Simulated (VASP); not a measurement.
# W₂B₅: density of states by element and shell

W₂B₅ in the trigonal space group R3̄m, a = 3.083 Å and c = 21.216 Å. An r²SCAN calculation by VASP (11 × 11 × 11 k-points). The curves are smoothed (Gaussian, σ = 0.1 eV). Projections count the spheres around the atoms, so they don't add up to the total; percentages are shares of the projected part. Zero is the Fermi level. Bands go on below the plot.

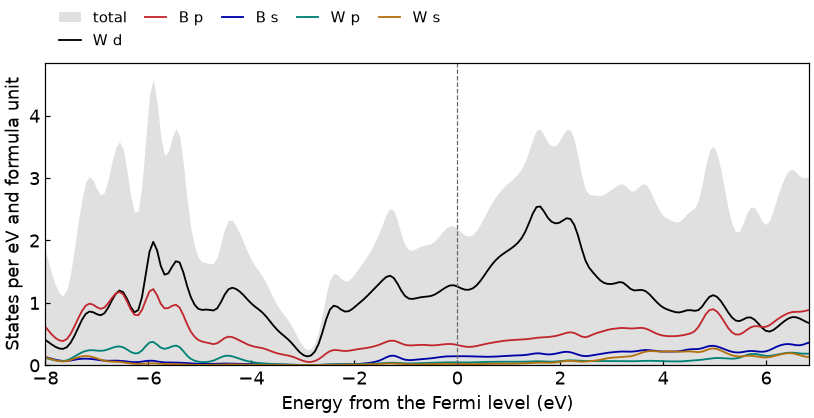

At the Fermi level lie 2.2 states per eV and formula unit, mainly W d (70 %) with B p (18 %). The tallest filled peak in the plot stands near −5.9 eV and is a mix of W d (52 %), B p (35 %) and W p (10 %).

The run has no spin–orbit coupling, which matters for W. The cell's volume is 6 % above the measured one.

Measured cost: 87 s on 4 MPI ranks of Intel Xeon 6975P-C (Granite Rapids), shared host (VASP, SCF and DOS, r2SCAN, B5W2, 7 atoms, k-mesh 11×11×11, cutoff 420 eV).
